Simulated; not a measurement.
# How little is enough? Convergence of the optics of AgI

Which mesh, basis and number of bands does the spectrum of AgI need?

Method: DFT, PBE, plane-wave PAW, default files, scalar-relativistic, independent-particle optical response without local fields.

The database entry behind the starting cell differs from later determinations by our own check (about 0.3 % short), so it need not match the best structure at ambient conditions.

**1. The starting structure**

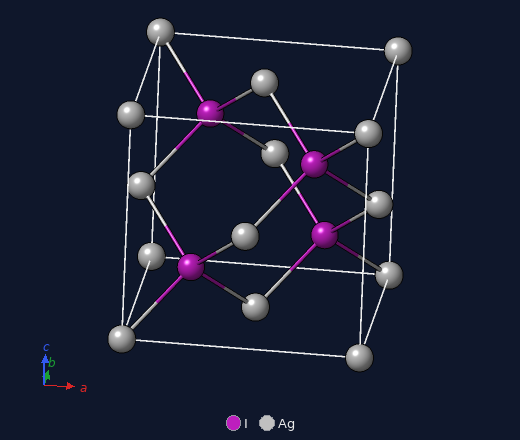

The cell as given, slightly off an axis (iodine pink, silver light grey). This picture shows the conventional cell, with its axes. Bonds to atoms that aren't drawn are left out. Some periodic images of atoms are drawn too.

**2. Ground state and bands**

The self-consistent density comes first; it also tells whether there is a gap, which decides the occupations and the need for a Drude term.

File input.yaml:

```yaml
crystal:
  lattice:
    - [0.0, 3.2365, 3.2365]
    - [3.2365, 0.0, 3.2365]
    - [3.2365, 3.2365, 0.0]
  atoms:
    - { symbol: I, position: [0.75, 0.75, 0.75] }
    - { symbol: Ag, position: [0.0, 0.0, 0.0] }
kpoints:
  mp_grid: { grid: [6, 6, 6] }
  band_path:
    path:
      - [[0.0, 0.0, 0.0], [0.5, 0.0, 0.5], [0.5, 0.25, 0.75], [0.375, 0.375, 0.75], [0.0, 0.0, 0.0], [0.5, 0.5, 0.5], [0.625, 0.25, 0.625], [0.5, 0.25, 0.75], [0.5, 0.5, 0.5], [0.375, 0.375, 0.75]]
      - [[0.625, 0.25, 0.625], [0.5, 0.0, 0.5]]
    npoints: 5
scf:
  occupations: { method: fermi_dirac, width: 0.05 }
  n_extra_bands: 6
hamiltonian:
  xc: pbe
  pseudopotentials: { kind: paw }
output:
  forces: true
  stress: true
  populations: true
  write_bands: true
```

Launch:

```sh
> dft run input.yaml --threads 4 --pin off --max-ram 8192MiB --backend cpu --events-out ev --progress --plain --runs-dir out
```

Output:

```text
[...]
Crystal: 2 atoms, lattice volume = 67.804 Å³
Basis set: ecut = 420 eV, 1363 PW (Γ), exchange–correlation on 64×64×64 points (8 copies of the dense FFT grid, shifted against one another)
Bands: 24, of which v1, the nominal top of the filled ones, is band 18 counted from 1 (17 counted from 0)
[...]
Space group: F-43m (ITA 216), of the structure as read, at distance tolerance 4.1e-5 Å
k-points: 16 of 216 (time reversal used)
[...]
preconditioner: auto → none  [insulator: Δε(μ)=1.337 eV  Ē_g=11.066 eV  σ=0.050 eV  W_gap=1.00  n_scr=14 (ndim 8)  ℏωp=19.1 eV  f_vac=0.216  D(μ)=0.00/eV (n_scr^D=0)  ε∞_Penn≈4.0]
[...]
SCF 1 converged in 6 iterations: F = -15103.973895 eV  dr2 = 8.87e-9
[...]
SCF converged after 6 iterations
Free energy (F): -15103.973895 eV
[...]
Fermi energy:    7.657890 eV
[...]
```

The job ended after 1.5 s (4 threads of Arm Neoverse V2, shared host; peak memory 0.36 GiB; 5.3 s of CPU time).

There is a gap, 1.34 eV on the path, so no carriers' term is needed. The cell is left with a pressure of 2.2 GPa, as it stands unrelaxed at this level.

**3. Spectrum**

The spectrum is a sum over vertical transitions between filled and empty bands at the fixed density, so many empty bands are needed.

input.yaml, the sections that differ from step 2:

```yaml
kpoints:
  mp_grid: { grid: [6, 6, 6] }
scf:
  occupations: { method: fixed }
output:
  optics:
    e_range: [0, 15]
    de: 0.05
    sigma: 0.15
    nscf_kmesh: { grid: [10, 10, 10] }
    bands: { spectra_wanted_up_to: 15 }
# crystal, hamiltonian: as in step 2
```

Output:

```text
[...]
Crystal: 2 atoms, lattice volume = 67.804 Å³
Basis set: ecut = 420 eV, 1363 PW (Γ)
Bands: 22, of which v1, the nominal top of the filled ones, is band 18 counted from 1 (17 counted from 0)
[...]
k-points: 16 of 216 (time reversal used)
[...]
SCF 1 converged in 8 iterations: F = -15103.973897 eV  dr2 = 4.85e-12
[...]
SCF converged after 8 iterations
Free energy (F): -15103.973897 eV
[...]
Fermi energy:    6.957864 eV
[...]
(head of the table of spectra)
# eps_inf(xx yy zz) = 5.759925 5.759925 5.759925
# eps_inf_bands = all
# eps_inf_summed_bands(xx yy zz) = 5.615199 5.615199 5.615199
# eps_inf_completed(xx yy zz) = 5.759925 5.759925 5.759925
# k_sum = mesh_cells
# eps2_relative_error = 0.0006
# eps_inf_relative_error = 0.0037
# f_sum_n_eff(xx yy zz) = 16.919088 16.919088 16.919088 of n_electrons = 36.000000
# f_sum_n_eff_momentum_only(xx yy zz) = 9.830356 9.830356 9.830356
# n_bands = 41
# n_bands_set_by = photon_energy
# valid_up_to_ev = 23.648872
# evaluated_top_ev = 117.250000
# all_electron_strengths = true
# band_completion = completed
# lanczos_steps = 8
# wanted_up_to_ev = 15.000000
# change_inside_cells = 0.0003 (estimated)
```

It took 12 s on 4 threads; peak memory 0.8 GiB; 47 s of CPU time.

The Im ε, any direction has structure finer than the step of the table below, so its rows give means over 1 eV, whole bins alone (the curve runs from 0 to 15 eV). Peaks (eV: height): 5.5: 9.74, 6.5: 9.58.

Im ε, any direction against photon energy; means over each step:

```tsv
photon energy (eV)	Im ε, any direction
1	0.0943
2	1.11
3	2.15
4	3.55
5	5.03
6	6.71
7	7.74
8	4.68
9	2.37
10	2.15
11	1.42
12	1.00
13	0.874
14	0.942
```

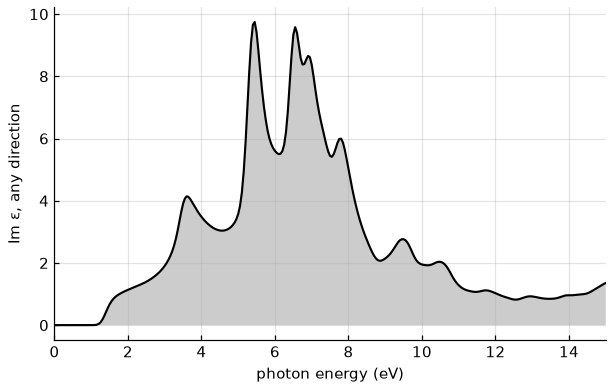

Im ε, any direction against photon energy.

**4. K-mesh of the sum at mesh points**

A plain sum over mesh points converges slowly, because sharp features of the joint density of states are sampled at few places.

input.yaml, as its differences from that of step 3:

```diff
@@ -20,3 +20,4 @@
     sigma: 0.15
-    nscf_kmesh: { grid: [10, 10, 10] }
+    nscf_kmesh: { grid: [4, 4, 4] }
+    kdotp_interpolation: "off"
     bands: { spectra_wanted_up_to: 15 }
```

The other runs of the series differ from it in this setting alone.

```tsv
k-mesh of the sum at mesh points	electronic dielectric constant ε∞, mean over x, y and z (by symmetry where fewer were run)	against the last (%)	curve against the last (%)	time	memory (GiB)
4×4×4	7.445	+29.26	63.2	2.5 s	0.34
5×5×5	6.497	+12.79	47.3	2.9 s	0.35
7×7×7	5.932	+2.99	24.6	3.9 s	0.36
9×9×9	5.807	+0.82	15.4	5.6 s	0.41
12×12×12	5.767	+0.13	8.0	9.5 s	0.53
16×16×16	5.76	+0.00	0.0	18 s	0.77
```

The curve's departure is the area between Im ε of a run and of the last, over the area under the last, as far as both reach. Times are for 4 threads of Arm Neoverse V2, shared host.

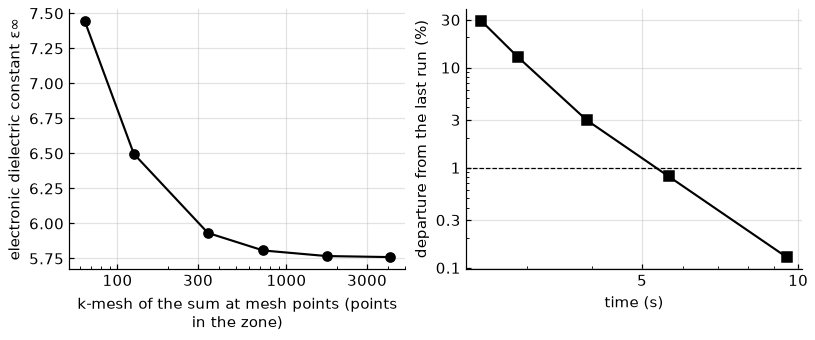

The result against the k-mesh of the sum at mesh points, and its departure from the last run against time; the dashed line marks 1 %.

The Im ε has structure finer than the step of the table below, so its rows give means over 1 eV, whole bins alone (the curve runs from 0 to 15 eV). Peaks (eV: height): 4×4×4 1.4: 11.9, 3.0: 15.4, 3.5: 6.50, 4.5: 8.41, 5.2: 20.2, 6.6: 15.8, 7.8: 6.61; 9×9×9 3.3: 4.14, 3.9: 5.49, 4.8: 4.59, 5.5: 10.8, 6.7: 9.91, 7.8: 6.81, 9.6: 3.35; 16×16×16 3.7: 4.28, 5.5: 10.1, 6.5: 10.0.

The runs together. The Im ε by photon energy; means over each step:

```tsv
photon energy (eV)	4×4×4	9×9×9	16×16×16
1	2.96	0.260	0.0896
2	0.216	1.02	1.10
3	5.07	2.29	2.18
4	2.32	3.30	3.54
5	8.18	5.11	5.05
6	4.16	6.68	6.68
7	7.42	7.79	7.75
8	4.50	4.70	4.68
9	3.54	2.30	2.36
10	2.10	2.24	2.15
11	1.45	1.42	1.41
12	0.675	0.977	1.01
13	0.751	0.858	0.877
14	1.13	0.953	0.934
```

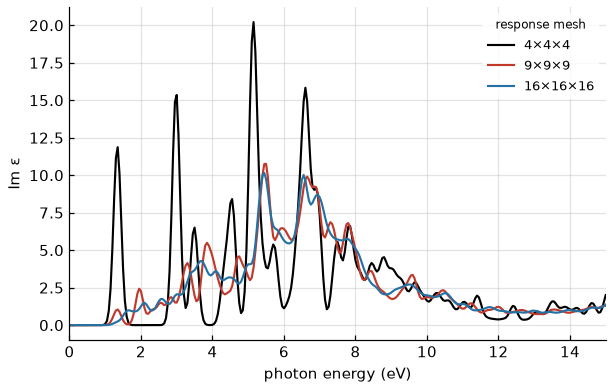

Im ε, plotted against photon energy.

From 9×9×9 on, the result stays within 1 % of the last run, at 32 % of its time. The curve still moves by 8 % between the last two runs.

**5. K-mesh with k·p interpolation**

Interpolation inside the mesh's cells should converge on much coarser meshes.

input.yaml, as its differences from that of step 4:

```diff
@@ -21,3 +21,2 @@
     nscf_kmesh: { grid: [4, 4, 4] }
-    kdotp_interpolation: "off"
     bands: { spectra_wanted_up_to: 15 }
```

The other runs of the series differ from it in this setting alone.

```tsv
k-mesh with k·p interpolation	electronic dielectric constant ε∞, mean over x, y and z (by symmetry where fewer were run)	against the last (%)	main peak (eV)	curve against the last (%)	time	memory (GiB)
4×4×4	5.762	+0.05	5.44	0.2	3.6 s	0.57
6×6×6	5.76	+0.01	5.44	0.1	6.1 s	0.62
8×8×8	5.76	+0.01	5.44	0.0	10 s	0.73
10×10×10	5.76	+0.01	5.44	0.0	12 s	0.8
14×14×14	5.76	+0.00	5.44	0.0	22 s	1.1
```

Times are for 4 threads of Arm Neoverse V2, shared host.

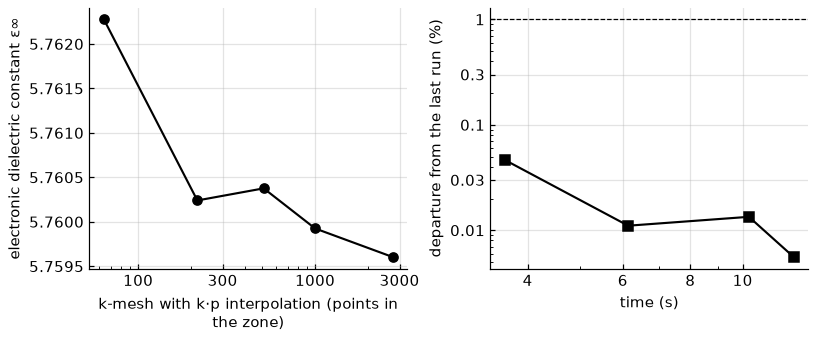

The result against the k-mesh with k·p interpolation, and its departure from the last run against time; the dashed line marks 1 %.

The Im ε has structure finer than the step of the table below, so its rows give means over 1 eV, whole bins alone (the curve runs from 0 to 15 eV). Peaks (eV: height): 4×4×4 5.5: 9.75, 6.5: 9.56; 8×8×8 = 14×14×14 5.5: 9.75, 6.5: 9.58.

The runs together. The Im ε by photon energy; means over each step:

```tsv
photon energy (eV)	4×4×4	8×8×8 = 14×14×14
1	0.0945	0.0942
2	1.11	1.11
3	2.15	2.15
4	3.55	3.55
5	5.03	5.03
6	6.73	6.72
7	7.74	7.74
8	4.69	4.69
9	2.37	2.37
10	2.15	2.15
11	1.42	1.42
12	1.00	1.00
13	0.875	0.874
14	0.943	0.942
```

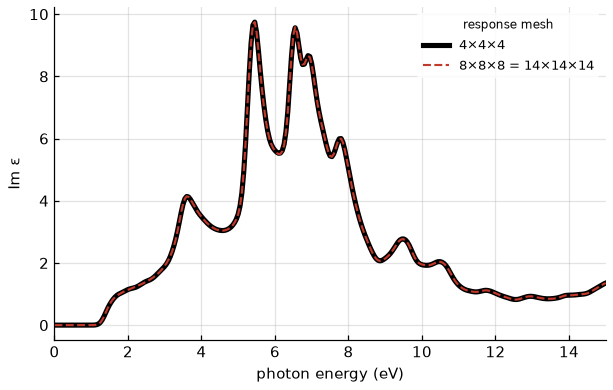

Im ε against photon energy.

Even the cheapest run, 4×4×4, lies within 1 % of the last. The whole curve is within 5 % from 4×4×4 on.

**6. Number of bands**

Each empty band adds transitions at higher energy and a little to the static response.

input.yaml, as its differences from that of step 5:

```diff
@@ -20,3 +20,3 @@
     sigma: 0.15
-    nscf_kmesh: { grid: [4, 4, 4] }
-    bands: { spectra_wanted_up_to: 15 }
+    nscf_kmesh: { grid: [10, 10, 10] }
+    bands: { spectra_wanted_up_to: 6 }
```

The other runs of the series differ from it in this setting alone.

```tsv
number of bands	ε∞ from the summed bands alone	against the last (%)	main peak (eV)	time	memory (GiB)
27 bands	5.467	-4.92	5.44	9.4 s	0.74
33 bands	5.559	-3.30	5.44	11 s	0.8
41 bands	5.615	-2.33	5.44	12 s	0.8
60 bands	5.707	-0.75	5.44	16 s	0.87
93 bands	5.749	+0.00	5.44	36 s	0.96
```

Times are for 4 threads of Arm Neoverse V2, shared host.

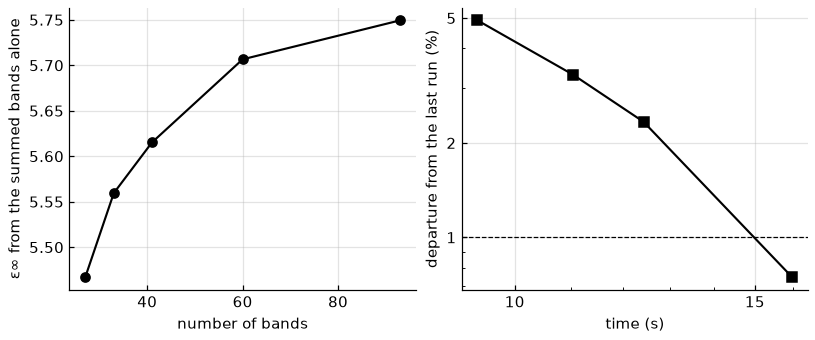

The result against the number of bands, and its departure from the last run against time; the dashed line marks 1 %.

The Im ε has structure finer than the step of the table below, so its rows give means over 0.5 eV, whole bins alone (the curve runs from 0 to 7.25 eV). Peaks (eV: height): 27 bands = 41 bands 5.45: 9.74, 6.55: 9.58; 93 bands 5.45: 9.75, 6.55: 9.58.

The runs together. Im ε against photon energy; means over each step:

```tsv
photon energy (eV)	27 bands = 41 bands	93 bands
0.5	0	0
1.0	0.00996	0.00991
1.5	0.607	0.606
2.0	1.13	1.13
2.5	1.41	1.41
3.0	1.96	1.96
3.5	3.63	3.63
4.0	3.51	3.51
4.5	3.08	3.08
5.0	4.06	4.06
5.5	8.44	8.44
6.0	5.77	5.77
6.5	8.24	8.24
7.0	7.96	7.96
```

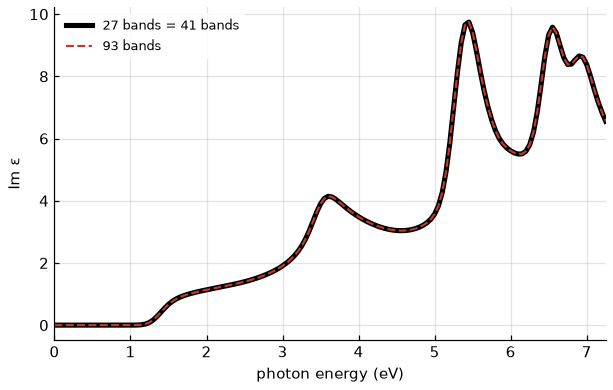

Im ε against photon energy.

From 60 bands on, the result stays within 1 % of the last run, at 45 % of its time. With the program's estimate for the higher bands added, the runs give 5.760 to 5.761, so the estimate removes most of this error.

**7. Basis size**

The basis has to describe filled and empty states alike.

input.yaml, as its differences from that of step 6:

```diff
@@ -15,2 +15,4 @@
   pseudopotentials: { kind: paw }
+basis:
+  ecutwfc: 230.0
 output:
@@ -21,2 +23,2 @@
     nscf_kmesh: { grid: [10, 10, 10] }
-    bands: { spectra_wanted_up_to: 6 }
+    bands: { spectra_wanted_up_to: 15 }
```

The other runs of the series differ from it in this setting alone.

```tsv
basis size	electronic dielectric constant ε∞, mean over x, y and z (by symmetry where fewer were run)	against the last (%)	main peak (eV)	curve against the last (%)	time	memory (GiB)
230 eV	5.569	-3.30	5.52	8.9	7.9 s	0.77
290 eV	5.737	-0.39	5.45	1.1	9.7 s	0.78
360 eV	5.76	+0.00	5.44	0.0	10 s	0.78
420 eV	5.76	+0.01	5.44	0.0	12 s	0.8
520 eV	5.759	+0.00	5.44	0.0	16 s	0.85
670 eV	5.759	+0.00	5.44	0.0	19 s	0.93
```

Times are for 4 threads of Arm Neoverse V2, shared host.

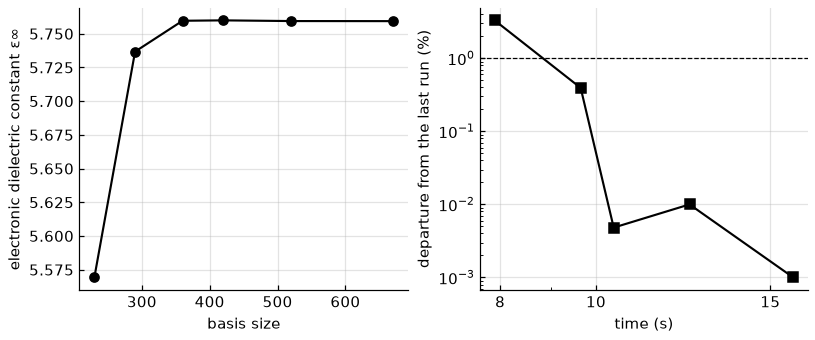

The result against the basis size, and its departure from the last run against time; the dashed line marks 1 %.

From 290 eV on, the result stays within 1 % of the last run, at 51 % of its time. The whole curve is within 5 % from 290 eV on.

**8. K-mesh of the static perturbation run**

This series holds local fields and the functional's kernel, unlike the sums above. Perturbation theory needs no empty bands, but the field response converges with the mesh more slowly than the energy.

input.yaml, the sections that differ from step 7:

```yaml
kpoints:
  mp_grid: { grid: [4, 4, 4] }
dielectric:
  field_mesh: kpoints
# crystal, scf, hamiltonian: as in step 7
# basis: removed
# output: removed
```

The other runs of the series differ from it in this setting alone.

```tsv
k-mesh of the static perturbation run	electronic dielectric constant ε∞, mean over x, y and z (by symmetry where fewer were run)	against the last (%)	time	memory (GiB)
4×4×4	4.959	-6.50	2.5 s	0.4
5×5×5	5.131	-3.25	3.7 s	0.44
6×6×6	5.224	-1.50	5.8 s	0.52
8×8×8	5.304	+0.00	12 s	0.72
```

Times are for 4 threads of Arm Neoverse V2, shared host.

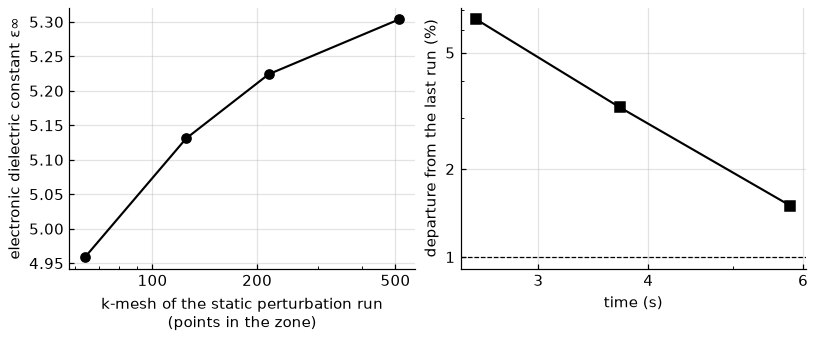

The result against the k-mesh of the static perturbation run, and its departure from the last run against time; the dashed line marks 1 %.

The last two runs still differ by 1.5 %, so the k-mesh of the static perturbation run isn't converged to 1 % within this series.

**9. Results**

```json
{"k-mesh of the sum at mesh points": "9×9×9 (5.807, 5.6 s)", "k-mesh with k·p interpolation": "4×4×4 (5.762, 3.6 s)", "number of bands": "60 bands (5.707, 16 s)", "basis size": "290 eV (5.737, 9.7 s)", "k-mesh of the static perturbation run": "not converged (5.304, 12 s)"}
```

What this shows: Settings that hold the static response within 1 %: k-mesh of the sum at mesh points: 9×9×9; number of bands (summed bands alone): 60 bands; basis size: 290 eV; k-mesh with k·p interpolation: 4×4×4. Not converged here: k-mesh of the static perturbation run. The static response is most sensitive to the k-mesh of the sum at mesh points, where the cheapest run is off by 29.3 %. For the whole curve within 5 %: k-mesh with k·p interpolation: 4×4×4; basis size: 290 eV. Converging each setting alone doesn't prove that they hold together. Convergence concerns the numerics only. In the base spectrum excitons and phonon-assisted transitions are missing, and so are local fields; PBE gaps are as a rule too small, which pulls the onset down and ε∞ up. In the base run ε includes the program's bounded estimate of what the bands above those summed add. Spin-orbit coupling is left out although heavy atoms are present.

[Logs are printed without paths, hosts, clocks, repeated set-up lines and the standing remarks that a program may print on its own settings, such as how far it seeks lower states.]

[Hosts, paths, dates, database ids (printed as entryN), source tags and the programs' standing remarks are cut or masked in the printed files.]
